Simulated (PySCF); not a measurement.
**HfH$_{4}$: single-point calculation**

HfH$_{4}$, SMILES [H][Hf]([H])([H])[H], computed with M06/CRENBS, RKS, dispersion D3(0), core potentials crenbs (PySCF 2.14.0).

The geometry comes from this level: GFN2-xTB.

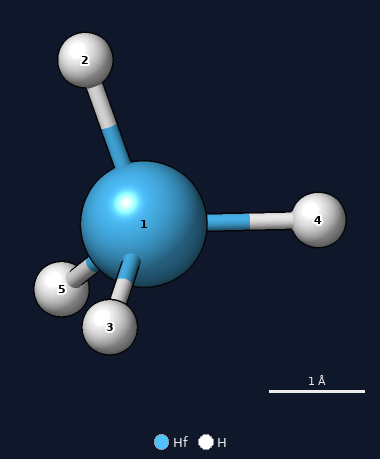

Figure 1. The structure as given in the input (ball-and-stick view, seen on its broad side; atoms are numbered from 1 in the order of the input). Sticks mark near contacts. Bond lengths as drawn: H–Hf 1.86 Å.

## Summary

| quantity | value |
| --- | --- |
| outcome | converged |
| total energy | −5.326274 hartree |
| dispersion energy | −0.000132 hartree |
| basis functions | 17 |
| HOMO | −9.25 eV |
| LUMO | −3.72 eV |
| dipole moment | 0.03 D |
| hardware | 1 thread of Arm Neoverse V1, 24 GiB of memory available, shared host |
| wall time | 2.4 s |
| peak memory | 0.21 GiB |

## Notes

Settings noted for this run: tied set to false; solver set to newton (from DIIS+newton).

## Input file (run.py)
```python
from pyscf import gto, dft

system = gto.Mole()
system.atom = [
    ('Hf', (0.000070, 0.000180, -0.000140)),
    ('H', (0.010430, -0.017760, 1.863600)),
    ('H', (1.753220, 0.010280, -0.631130)),
    ('H', (-0.886000, 1.525370, -0.601880)),
    ('H', (-0.877720, -1.518080, -0.630450)),
]
system.verbose = 4
system.charge = 0
system.max_memory = 1860
system.basis = {'default': 'crenbs', 'H': '6-31g'}
system.ecp = {'Hf': 'crenbs'}
system.symmetry = True
system.build()

mf = dft.RKS(system)
mf.xc = 'm06'
mf.disp = 'd3zero'
mf.max_cycle = 100
mf = mf.newton()
mf.kernel()

etot = mf.e_tot
print('E = %.10f Eh' % etot)
dip = mf.dip_moment()
pop, q = mf.mulliken_pop()
```

Command:
```bash
OMP_NUM_THREADS=1 python run.py
```

## Output
```
PySCF version 2.14.0

[INPUT] num. atoms = 5
[INPUT] num. electrons = 8
[INPUT] charge = 0
[INPUT] spin (= nelec alpha-beta = 2S) = 0
[INPUT] symmetry True subgroup None
[INPUT] Mole.unit = angstrom
[INPUT] Symbol           X                Y                Z      unit          X                Y                Z       unit  Magmom
[INPUT]  1 Hf     0.000070000000   0.000180000000  -0.000140000000 AA    0.000132280829   0.000340150702  -0.000264561657 Bohr   0.0
[INPUT]  2 H      0.010430000000  -0.017760000000   1.863600000000 AA    0.019709843479  -0.033561535972   3.521693605739 Bohr   0.0
[INPUT]  3 H      1.753220000000   0.010280000000  -0.631130000000 AA    3.313105636110   0.019426384561  -1.192662848997 Bohr   0.0
[INPUT]  4 H     -0.886000000000   1.525370000000  -0.601880000000 AA   -1.674297346365   2.882531538628  -1.137388359853 Bohr   0.0
[INPUT]  5 H     -0.877720000000  -1.518080000000  -0.630450000000 AA   -1.658650414053  -2.868755435180  -1.191377835232 Bohr   0.0

nuclear repulsion = 5.58657205175901
point group symmetry = C1
symmetry origin: [0. 0. 0.]
symmetry axis x: [1. 0. 0.]
symmetry axis y: [0. 1. 0.]
symmetry axis z: [0. 0. 1.]
num. orbitals of irrep A = 17
number of shells = 11
number of NR pGTOs = 48
number of NR cGTOs = 17
basis = {'default': 'crenbs', 'H': '6-31g'}
ecp = {'Hf': 'crenbs'}

******** <class 'pyscf.soscf.newton_ah.SecondOrderRKS'> ********
method = SecondOrderRKS
initial guess = minao
damping factor = 0
level_shift factor = 0
DIIS = <class 'pyscf.scf.diis.CDIIS'>
diis_start_cycle = 1
diis_space = 8
diis_damp = 0
SCF conv_tol = 1e-09
SCF conv_tol_grad = None
SCF max_cycles = 100
direct_scf = True
direct_scf_tol = 1e-13
XC library pyscf.dft.libxc version 7.0.0
    S. Lehtola, C. Steigemann, M. J.T. Oliveira, and M. A.L. Marques.,  SoftwareX 7, 1–5 (2018)
XC functionals = m06
    Y. Zhao and D. G. Truhlar.,  Theor. Chem. Acc. 120, 215 (2008)
    Y. Zhao and D. G. Truhlar.,  Theor. Chem. Acc. 120, 215 (2008)
radial grids:
    Treutler-Ahlrichs [JCP 102, 346 (1995); DOI:10.1063/1.469408] (M4) radial grids

becke partition: Becke, JCP 88, 2547 (1988); DOI:10.1063/1.454033
pruning grids: <function nwchem_prune>
grids dens level: 3
symmetrized grids: True
atomic radii adjust function: <function treutler_atomic_radii_adjust>
small_rho_cutoff = 0
******** <class 'pyscf.dft.rks.RKS'> Newton solver flags ********
SCF tol = 1e-09
conv_tol_grad = None
max. SCF cycles = 100
direct_scf = True
direct_scf_tol = 1e-13
max_cycle_inner = 12
max_stepsize = 0.05
ah_start_tol = 1e+09
ah_level_shift = 0
ah_conv_tol = 1e-12
ah_lindep = 1e-14
ah_start_cycle = 1
ah_max_cycle = 40
ah_grad_trust_region = 2.5
kf_interval = 4
kf_trust_region = 5
canonicalization = True
Set conv_tol_grad to 3.16228e-05
Initial guess from minao.
tot grids = 63024
  HOMO = -0.319957085369108  LUMO = -0.117890615824831  gap/eV = 5.49851
Calc dispersion correction with DFTD3.
Parameters: xc=m06, version=d3zero, atm=False
Initial guess E= -5.29428433285554  |g|= 0.233595
macro= 0  E= -5.32593881685039  delta_E= -0.0316545  |g|= 0.233595  2 KF 5 JK
macro= 1  E= -5.32627367751797  delta_E= -0.000334861  |g|= 0.000374734  2 KF 8 JK
macro= 2  E= -5.32627367753367  delta_E= -1.56959e-11  |g|= 7.98716e-06  1 KF 2 JK
Canonicalize SCF orbitals
macro X = 3  E=-5.32627367753367  |g|= 7.98716e-06  total 6 KF 19 JK
converged SCF energy = -5.32627367753367
E = -5.3262736775 Eh
Dipole moment(X, Y, Z, Debye):  0.03199,  0.00088,  0.00607
 ** Mulliken pop  **
pop of  0 Hf 6s           1.13759
pop of  0 Hf 6px          0.19954
pop of  0 Hf 6py          0.19875
pop of  0 Hf 6pz          0.19871
pop of  0 Hf 5dxy         0.50772
pop of  0 Hf 5dyz         0.24293
pop of  0 Hf 5dz^2        0.74850
pop of  0 Hf 5dxz         0.26064
pop of  0 Hf 5dx2-y2      0.49129
pop of  1 H 1s            0.50417
pop of  1 H 2s            0.49981
pop of  2 H 1s            0.50377
pop of  2 H 2s            0.49783
pop of  3 H 1s            0.50475
pop of  3 H 2s            0.49975
pop of  4 H 1s            0.50489
pop of  4 H 2s            0.49936
 ** Mulliken atomic charges  **
charge of    0Hf =      0.01433
charge of    1H =     -0.00399
charge of    2H =     -0.00160
charge of    3H =     -0.00450
charge of    4H =     -0.00425
```

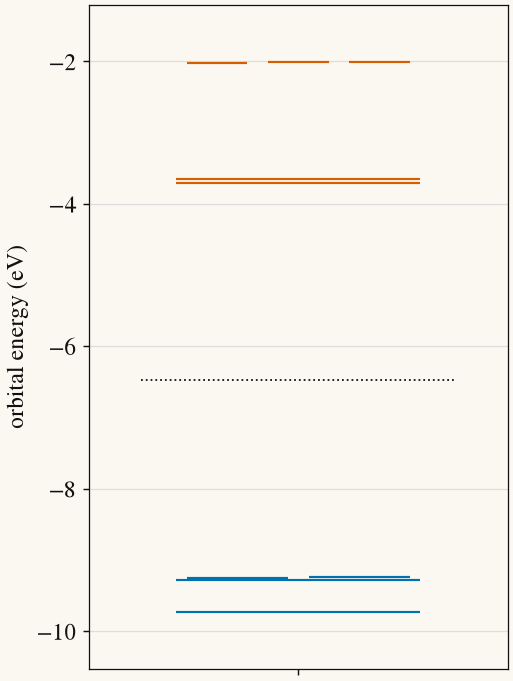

Figure 2. Orbital energies near the frontier; the dotted line parts filled from empty levels, and levels within 0.02 eV of each other stand side by side. Highest filled −9.25 eV, lowest empty −3.72 eV, 5.53 eV apart.
